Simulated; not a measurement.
# ZrC: one run, from forces to fields

The system is ZrC, a structure type of another compound, with these elements put in. Wanted, at the geometry given: its forces and stress, its levels, and how its atoms share the electrons.

All numbers below are computed with an electronic-structure code (DFT, PBE, no spin polarisation, plane waves, PAW).

**What is known from experiment.**

Zirconium carbide crystallises in the cubic rock-salt structure and tolerates many carbon vacancies, so its properties depend on composition.

Grazing-incidence X-ray diffraction on a reactively hot-pressed ceramic of nominal composition ZrC, before ion irradiation, gave a = 4.6815 ± 0.0013 Å [3]. This is slightly below the usual value of roughly 4.7 Å for near-stoichiometric material. At room temperature, zero-point motion and thermal expansion enlarge the cell edge by roughly 0.2 % relative to a static lattice.

Nanoindentation of a hot-pressed polycrystal at room temperature gave an elastic modulus of 402 ± 13 GPa [1]. Three-point bending gave about 340 ± 20 GPa for dense pressureless-sintered ceramics containing 0 to 5 vol% MoSi₂ [2]. Residual porosity and secondary phases may account for part of the difference, since bending samples the whole body and indentation only a small volume. The specific heat capacity of the same series, by laser flash, is about 0.35 J/(g K) near room temperature, with or without MoSi₂ [2].

In carbon-deficient ZrC₁₋ₓ sintered at 1500 °C, static ¹³C NMR shows two overlapping resonances, fitted with Gaussians centred near 370 and 460 ppm relative to TMS and attributed to distinct carbon environments [4].

Sources

[1] "High-entropy high-hardness metal carbides discovered by entropy descriptors" (2018, arXiv:1811.07730)
[2] "Microstructure and Properties of Pressureless-Sintered Zirconium Carbide Ceramics with MoSi2 Addition" (2024, doi:10.3390/ma17092155)
[3] "Microstructure Evolution in ZrCx with Different Stoichiometries Irradiated by Four MeV Au Ions" (2019, doi:10.3390/ma12223768)
[4] "An investigation of the long-range and local structure of sub-stoichiometric zirconium carbide sintered at different temperatures" (2020, doi:10.1038/s41598-020-59698-6)

This is context; the session makes no direct comparison.

### 1 The cell

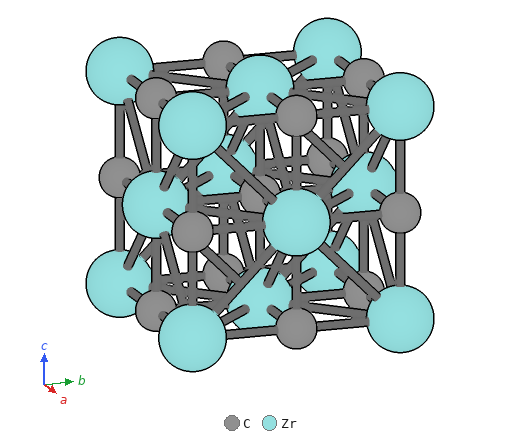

Viewed slightly off an axis; carbon grey, zirconium light teal. The cell drawn here is the conventional one, which holds 4 of the cells typed in the input.

It takes space group Fm-3m (No. 225, cubic). Conventional cell: a = 4.299 Å, b = 4.299 Å, c = 4.299 Å, α = 90.00°, β = 90.00°, γ = 90.00°. Around C (site symmetry m-3m) lie 6 Zr at 2.15 Å. Zr (site symmetry m-3m) is surrounded by 6 C at 2.15 Å.

Structure file:

```
C Zr
1.0
     0.00000    2.14948    2.14948
     2.14948    0.00000    2.14948
     2.14948    2.14948    0.00000
C Zr
1 1
Direct
  0.50000 0.50000 0.50000
  0.00000 0.00000 0.00000
```

It is a restart: the density comes from an earlier run on this cell.

### 2 Self-consistent run

Input file input.yaml:

```yaml
crystal:
  lattice:
    - [0.0, 2.149481, 2.149481]
    - [2.149481, 0.0, 2.149481]
    - [2.149481, 2.149481, 0.0]
  atoms:
    - { symbol: C, position: [0.5, 0.5, 0.5] }
    - { symbol: Zr, position: [0.0, 0.0, 0.0] }
  symmetry: { tolerance: 0.0003 }
kpoints:
  mp_grid: { grid: [10, 10, 10], shift: [0, 0, 0] }
  band_path:
    path:
      - [0.0, 0.0, 0.0]
      - [0.5, 0.0, 0.5]
      - [0.625, 0.25, 0.625]
      - [0.375, 0.375, 0.75]
      - [0.0, 0.0, 0.0]
      - [0.5, 0.5, 0.5]
      - [0.5, 0.25, 0.75]
      - [0.5, 0.0, 0.5]
    npoints: 8
magnetization:
  spin_polarized: false
scf:
  occupations: { method: gaussian, width: 0.0199 }
  lower_state_search: "off"
  max_iter: 200
hamiltonian:
  pseudopotentials: { kind: paw }
  xc: pbe
basis:
  ecutwfc: 420
  fft_grid_basis: typed
output:
  forces: true
  stress: true
  eigenvalues: true
  bader: true
  populations: true
  elf: true
  write_potential: true
  volumetric_format: npy
  dos:
    e_range: [-12, 8]
    de: 0.05
    projected: { site_lists: { C: [C], Zr: [Zr] } }
checkpoint:
  read: saved_state
```

Output:

```text
Warning: checkpoint.read: basis.xc_grid differs: saved 1, current 2 (points along each axis for each point of the dense box; where the key is left out runs that use forces, runs that use the stress, dielectric runs by a finite field, finite-displacement phonons, runs of phonons.displacement_patterns under a GGA or a meta-GGA, phonons by method: dfpt, dielectric runs by the response, runs on support functions, runs on PAW files under a meta-GGA or a hybrid on one, runs at kind: all_electron or under a hybrid on a GGA, runs under a text's formulas of a gradient, and runs on PAW files that evaluate rPW86 or Becke's exchange or LYP's correlation can take a finer level, which can go by the root key accuracy; a number is taken as typed: the saved number, typed, holds this deck to the state's level, where the deck is accepted there); the SCF iterates at this deck's level from the saved density; a trajectory continued from that state goes on on another energy surface; basis.xc_grid: 1, typed and accepted, keeps it on the saved one
Warning: RAYON_NUM_THREADS=1 ignored (pool sized by the plan → 1); use --threads N
Engine: dft, aarch64-unknown-linux-gnu
Pseudopotentials: kind: paw
Pseudopotential: C, paw, valence charge 4, recommended cutoff 420 eV (normal), C.paw
Pseudopotential: Zr, paw, valence charge 12, recommended cutoff 420 eV (normal), Zr.paw
Functional definition: PBE
  parameter kappa = 0.804
  parameter beta = 0.06672455060314922
  exchange = pbe_x(kappa = kappa, mu = beta*pi^2/3)
  correlation = pbe_c(beta = beta)
Crystal: 2 atoms, lattice volume = 19.862 Å³
Basis set: ecut = 420 eV, 387 PW (Γ), exchange–correlation on 48×48×48 points (8 copies of the dense FFT grid, shifted against one another)
Bands: 12, of which v1, the nominal top of the filled ones, is band 8 counted from 1 (7 counted from 0)
Symmetry: 48 space group operations
Space group: Fm-3m (ITA 225), of the structure as read, at distance tolerance 8.1e-4 Å
k-points: 47 of 1000
Non-local potential: C, projectors of the file, l = 0: 2, l = 1: 2, l = 2: 1
Non-local potential: Zr, projectors of the file, l = 0: 3, l = 1: 2, l = 2: 2, l = 3: 2
PAW form: soft (Blöchl's): semilocal exchange-correlation on the pseudo side does not see the compensation charge
PAW one-centre angular grid: C, 110 points (default); XC on 64 Gauss nodes
PAW one-centre angular grid: Zr, 590 points (default); XC on 64 Gauss nodes
Initial density: read from a saved state, or passed on in memory by an earlier SCF of this step, an earlier step, the calling program or the single point that the run made first
Initial wavefunctions: pseudopotential atomic-orbital guess
Functional: x = pbe(κ = 0.804, μ = 0.2195149727645171), c = pbe(β = 0.06672455060314922)
iter 1 solved again at ethr=1.65e-7 eV; its pass at ethr=3.10e-3 eV (dr2=2.64e-5 eV) is discarded
SCF iter   1: F=—  HF=-4434.872436 eV  |F-HF|=—  |Δ(HF+E_count)|=         —  Δρ=6.04e-4  dr2=3.00e-5  ethr=1.65e-7  ⟨swp⟩=2.9  Hψ=4401  notcnv=0
preconditioner: auto → none  [insulator: Δε(μ)=0.273 eV  Ē_g=19.313 eV  σ=0.020 eV  W_gap=1.00  n_scr=8 (ndim 8)  ℏωp=31.2 eV  f_vac=0.000  D(μ)=0.00/eV (n_scr^D=0)  ε∞_Penn≈3.6]
SCF iter   2: F=—  HF=-4434.872462 eV  |F-HF|=—  |Δ(HF+E_count)|=   2.68e-5  Δρ=2.76e-4  dr2=4.14e-6  ethr=1.65e-7  ⟨swp⟩=2.0  Hψ=681  notcnv=0
iter 3 did not close the SCF: its close was put off for the readings that it lacked (scf_convergence_deferred on its scf_iter line)
SCF iter   3: F=-4434.872473 eV  HF=-4434.872472 eV  |F-HF|=2.82e-7  |Δ(HF+E_count)|=   1.01e-5  Δρ=4.23e-5  dr2=4.21e-8  ethr=2.59e-8  ⟨swp⟩=2.0  Hψ=666  notcnv=0
iter 4 did not close the SCF: its close was put off for the readings that it lacked (scf_convergence_deferred on its scf_iter line)
SCF iter   4: F=-4434.872473 eV  HF=-4434.872473 eV  |F-HF|=9.86e-10  |Δ(HF+E_count)|=   2.84e-7  Δρ=2.45e-6  dr2=1.37e-10  ethr=2.63e-10  ⟨swp⟩=2.2  Hψ=813  notcnv=0
iter 5 did not close the SCF: its close was put off for the readings that it lacked (scf_convergence_deferred on its scf_iter line)
SCF iter   5: F=-4434.872473 eV  HF=-4434.872473 eV  |F-HF|=5.46e-12  |Δ(HF+E_count)|=   1.01e-9  Δρ=3.04e-7  dr2=3.12e-12  ethr=1.00e-12  ⟨swp⟩=2.4  Hψ=929  notcnv=0
SCF iter   6: F=-4434.872473 eV  HF=-4434.872473 eV  |F-HF|=2.73e-12  |Δ(HF+E_count)|=  5.46e-12  Δρ=1.68e-8  dr2=5.05e-14  ethr=1.00e-12  ⟨swp⟩=3.9  Hψ=2170  notcnv=0
SCF 1 converged in 6 iterations: F = -4434.872473 eV  dr2 = 5.05e-14
NSCF: frozen V_eff on 57 k-points
SCF converged after 6 iterations
Free energy (F): -4434.872473 eV
Harris-Foulkes:  -4434.872473 eV  (|F-HF|=2.73e-12)
Internal energy: -4434.872473 eV  (E = F + TS)
E sigma→0 (E₀):  -4434.872473 eV
Fermi energy:    20.025615 eV
--- Per-component energies (eV) ---
  E_band       = 35.412964
  E_kinetic    = 444.989141
  E_local      = -454.934974  (includes V_loc(G=0)·N_el)
  E_nonlocal   = 106.680340
  E_hartree    = 143.716520
  E_xc         = -217.996164
  E_vxc        = -261.547616  (∫ρ·V_xc dr)
  E_paw        = -3053.538287  (= ΣΔE_a)
  E_vpaw       = -87.206996  (= ΣTr[D̂ρ^β])
  E_aug_tail   = 0.000029  (compensation charges beyond the density's cutoff)
  E_ewald      = -1403.789078
  E_smearing   = -0.000000  (= −TS)
  E_closure    = -0.000000  (closes the sum)
  Σ components = -4434.872473   (vs F -4434.872473, Δ=0.00e0)
--- Forces (eV/Å), atoms counted from 1 ---
  atom   1  C      0.00000000    -0.00000000     0.00000000
  atom   2  Zr    -0.00000000     0.00000000     0.00000000
  max |Σ_I F_I| component: 5.92e-30 eV/Å
--- Stress (GPa, compression-positive) ---
      104.441077       0.000000      -0.000000
       -0.000000     104.441077       0.000000
       -0.000000       0.000000     104.441077
  P = ⅓ Tr σ = 104.4411 GPa (1044.411 kbar)
--- Band table (eV; the first three rows and the last of 47) ---
  k-point 0: bands = ["-27.2922", "-4.6596", "-4.6596", "-4.6596", "7.8521", "20.9041", "20.9041", "20.9041", "21.0038", "21.0038", "21.0038", "23.5072"]
  k-point 1: bands = ["-27.2617", "-4.8958", "-4.6760", "-4.6760", "8.2155", "19.3327", "19.6155", "19.6155", "21.5063", "21.5063", "22.0763", "24.9457"]
  k-point 2: bands = ["-27.1809", "-5.4726", "-4.7183", "-4.7183", "9.1586", "17.5522", "18.0850", "18.0850", "22.4110", "22.4110", "22.8397", "27.4522"]
  k-point 46: bands = ["-26.8517", "-6.0998", "-5.7591", "-5.4351", "9.6299", "16.8934", "17.4139", "17.9310", "22.8703", "25.1346", "27.7385", "29.1764"]
--- Löwdin populations: 2 sites ---
  site symbol       q [e]
     0      C      4.5381
     1     Zr     11.4286
  spilling = 0.002085 (of n_electrons = 16.000000)
--- Bader charges: 2 sites ---
  site symbol  charge [e]  shift [e]
     0      C     -1.7329     0.0007
     1     Zr      1.7329     0.0007
  estimated error of the sums over rays = 7.1e-4 e
```

Run time: 13 s. Hardware: 1 thread of an Arm CPU, shared host; peak memory 0.29 GiB.

### 3 How far from equilibrium

All forces vanish by the symmetry of the sites.

Diagonalising the stress gives 104.44, 104.44, 104.44 GPa, so P = 104.44 GPa (positive in compression).

### 4 The band path (bands.tsv)

Levels near the Fermi level at the path's corners (eV):

```csv
point,band 7,band 8,band 9,band 10,band 11,band 12
Γ,0.88,0.88,0.98,0.98,0.98,3.48
X,-1.29,0.40,0.40,5.88,7.70,7.70
U,-2.01,-1.95,1.62,6.41,7.02,9.89
K,-2.01,-1.95,1.62,6.41,7.02,9.89
Γ,0.88,0.88,0.98,0.98,0.98,3.48
L,-4.10,-4.10,5.93,5.93,7.05,7.67
W,-2.38,-2.38,3.96,3.96,7.71,9.67
X,-1.29,0.40,0.40,5.88,7.70,7.70
```

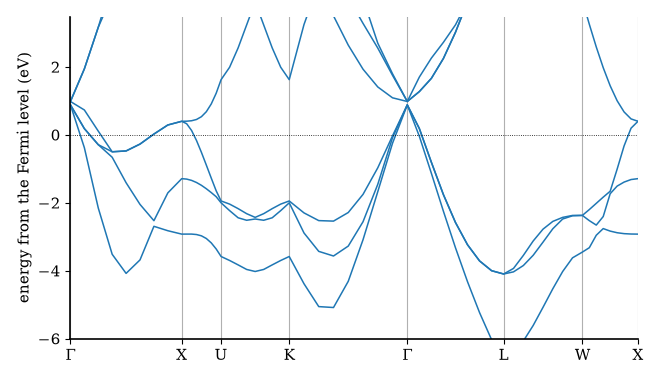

Bands along the path (those far from the Fermi level are not drawn).

### 5 States by energy

Counts of states in windows (eV from the Fermi level; tetrahedra), total and projected:

```csv
from,to,total,C p,Zr d
-8.0,-7.0,0.01,0.00,0.00
-7.0,-6.0,0.02,0.01,0.01
-6.0,-5.0,0.36,0.15,0.14
-5.0,-4.0,0.82,0.39,0.30
-4.0,-3.0,1.45,0.72,0.63
-3.0,-2.0,2.37,1.11,1.06
-2.0,-1.0,0.73,0.41,0.27
-1.0,0.0,0.25,0.16,0.07
0.0,1.0,0.32,0.17,0.13
1.0,2.0,0.50,0.17,0.30
2.0,3.0,0.57,0.16,0.38
```

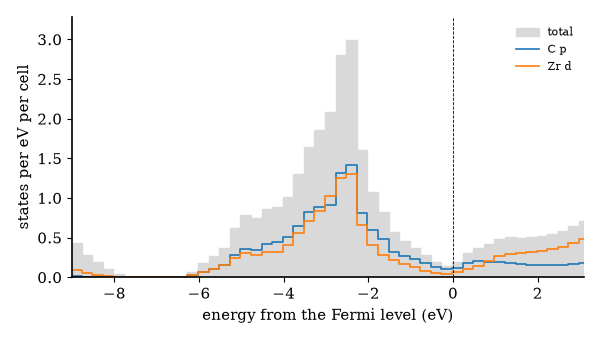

Total and projected density of states, in bins of 0.25 eV.

### 6 How the electrons are shared

Gathered by element (positive charge: electrons given up):

```csv
element,atoms,Bader charge (e),Bader volume (Å³),Löwdin charge (e)
C,1,-1.73,10.1,-0.54
Zr,1,+1.73,9.8,+0.57
```

The Löwdin projection spills 0.2 % of the electrons and depends on the orbitals chosen; where it disagrees with Bader's partition, neither is an observable.

### 7 Fields in real space

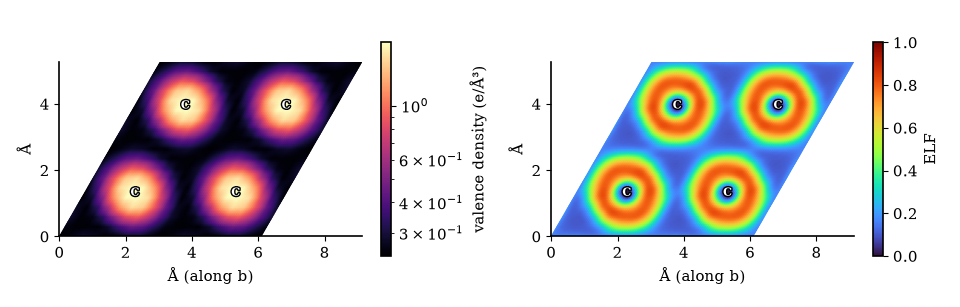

Valence density (left, log scale) and ELF (right) in the plane spanned by b and c at height 0.500 along a (axes of the input's cell); atoms within 0.2 Å are lettered, 2×2 cells. Inside the augmentation spheres the fields are the smooth ones.

Scans along the contacts give these minima of the density:

```csv
contact,length (Å),minimum at (fraction),density (e/Å³),ELF
C1–Zr2,2.150,0.47,0.642,0.28
```

### 8 Results

```
                                                 quantity                 value
                                            largest force            0.000 eV/Å
                                                 pressure             104.4 GPa
           formation energy (elements from separate runs)         -0.05 eV/atom
                                                character                 metal
density of states, mean within 0.25 eV of the Fermi level  0.17 per eV per cell
                                            Bader charges   C -1.73, Zr +1.73 e
```

What this shows: It is a metal; within 0.25 eV of the Fermi level the density of states averages 0.17 per eV per cell, mostly C p (62 %) and Zr d (32 %). Against the elements' reference phases (C graphite, Zr hcp; separate runs with the same functional) the formation energy is -0.05 eV per atom, a bound cell by that test. Zr loses most charge (+1.73 e on average) and C gains most (-1.73 e). At 104.4 GPa the cell is compressed and would expand.

Limits of this run: atoms or cell far from equilibrium.
